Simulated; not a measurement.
# CdAg3 (Pm-3m): convergence test of the k-point mesh in Python

How fine a k-point mesh does CdAg3 (Pm-3m) need? A script is to give a convergence test of the k-point mesh; the system is CdAg3 (Pm-3m).

Computed with an electronic-structure code, driven from Python. Level of theory: DFT PBEsol, plane waves, PAW.

### 1 Starting point

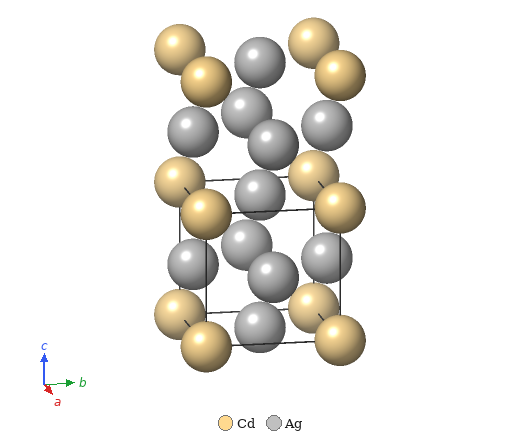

The structure that the script starts from, seen slightly off an axis (cadmium orange, silver light grey). 1×1×2 cells are drawn. Atoms on cell faces are repeated.

The script holds or builds the structure itself.

### 2 Script

File kconv_cdag3.py:

```python
import warnings

import dft as az
from tabulate import tabulate

warnings.simplefilter("ignore", az.DeckWarning)

structure = (
    az.Lattice.from_parameters(4.159419, 4.159419, 4.159419, alpha=90.0, beta=90.0, gamma=90.0)
    .atom("Cd", [0.0, 0.0, 0.0])
    .atom("Ag", [0.0, 0.5, 0.5])
    .atom("Ag", [0.5, 0.0, 0.5])
    .atom("Ag", [0.5, 0.5, 0.0])
)

calc = structure.calculation()
calc = calc.functional("PBEsol")
calc = calc.occupations("Fermi-Dirac")
calc = calc.stress()

rows = []
for value in [(2, 2, 2), (3, 3, 3), (4, 4, 4), (6, 6, 6), (7, 7, 7)]:
    rep = calc.kpoints(mesh=value).run(threads=1, backend="cpu").report
    rows.append((value, rep["free_energy_ev"] / len(rep["lattice"]["sites"]), rep["n_iterations"], sum(rep["stress_gpa"][i][i] for i in range(3)) / 3, rep["n_kpoints"]))

print(tabulate(rows, headers=["mesh", "F/atom (eV)", "iterations", "P (GPa)", "k-points"], floatfmt=".4f", tablefmt="simple"))

for row in rows[:-1]:
    shift = 1000 * (row[1] - rows[-1][1])
    print(f"{row[0]}: {shift:+.2f} meV/atom" + ("  (within 5 meV)" if abs(shift) < 5 else ""))
```

### 3 The input behind the calls

The engine receives this input (first run):

```yaml
crystal:
  lattice:
    a: 4.159419
    b: 4.159419
    c: 4.159419
    alpha: 90.0
    beta: 90.0
    gamma: 90.0
  atoms:
    - { symbol: Cd, position: [0.0, 0.0, 0.0] }
    - { symbol: Ag, position: [0.0, 0.5, 0.5] }
    - { symbol: Ag, position: [0.5, 0.0, 0.5] }
    - { symbol: Ag, position: [0.5, 0.5, 0.0] }
kpoints:
  mp_grid:
    grid: [2, 2, 2]
hamiltonian:
  xc: pbesol
scf:
  occupations:
    method: fermi_dirac
output:
  stress: true
```

### 4 Launch

Run with:

```console
$ python kconv_cdag3.py
```

Standard output:

```text
mesh         F/atom (eV)    iterations    P (GPa)    k-points
---------  -------------  ------------  ---------  ----------
(2, 2, 2)     -7687.8006             7    -2.5721           4
(3, 3, 3)     -7687.6922             7    -1.9762           4
(4, 4, 4)     -7687.7745             7    -3.6756          10
(6, 6, 6)     -7687.7564             7    -3.8315          20
(7, 7, 7)     -7687.7555             7    -3.7230          20
(2, 2, 2): -45.13 meV/atom
(3, 3, 3): +63.29 meV/atom
(4, 4, 4): -19.05 meV/atom
(6, 6, 6): -0.90 meV/atom  (within 5 meV)
```

Wall time 16 s (1 thread of Arm Neoverse N1, shared host); peak memory 0.42 GiB.

### 5 What changed from run to run

The engine's inputs for some of the other runs:

Run 2, against run 1:

```diff
@@ -16 +16 @@
-    grid: [2, 2, 2]
+    grid: [3, 3, 3]
```

Run 3, against run 1:

```diff
@@ -16 +16 @@
-    grid: [2, 2, 2]
+    grid: [4, 4, 4]
```

Run 5, against run 1:

```diff
@@ -16 +16 @@
-    grid: [2, 2, 2]
+    grid: [7, 7, 7]
```

Lines on the test bed's own set-up are left out of the output.

### 6 The runs side by side

The 5 runs, in the order started:

```tsv
run	k mesh	energy from run 5 (meV/atom)	pressure (GPa)	SCF cycles	CPU time (s)
1	[2, 2, 2]	-45.13	-2.57	7	1.4
2	[3, 3, 3]	63.29	-1.98	7	1.2
3	[4, 4, 4]	-19.05	-3.68	7	2.4
4	[6, 6, 6]	-0.90	-3.83	7	4.8
5	[7, 7, 7]	0.00	-3.72	7	4.8
```

Energies are free energies F = E - TS of the smeared occupations. 

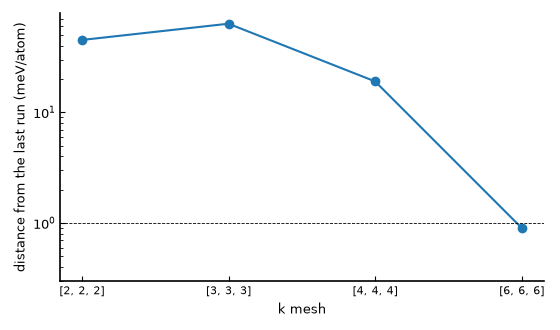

How far each run lies from the last one; the dashed line marks 1 meV/atom.

### 7 Summary of results

| quantity | value |
| --- | --- |
| runs compared | 5 |
| last run but one, from the last | -0.90 meV/atom |
| within 5 meV/atom of the last run from | [6, 6, 6] |

**Reading.** From 6×6×6 on it stays within 5 meV an atom of the value at 7×7×7; the first row (2×2×2) is off by 45.1 meV and the last but one by 0.90 meV. That rests on few rows after larger swings, so the series isn't shown to be converged. This holds for F at a smearing of 0.1 eV; a narrower one needs a denser mesh. It goes up and down, since the sum over k-points isn't variational. The pressure moves from -2.57 to -3.72 GPa. Pressure is positive in compression. The structure comes from a database of computed cells and needn't be a stable or known phase. Shifts are counted from the finest mesh, which is itself no proven limit.
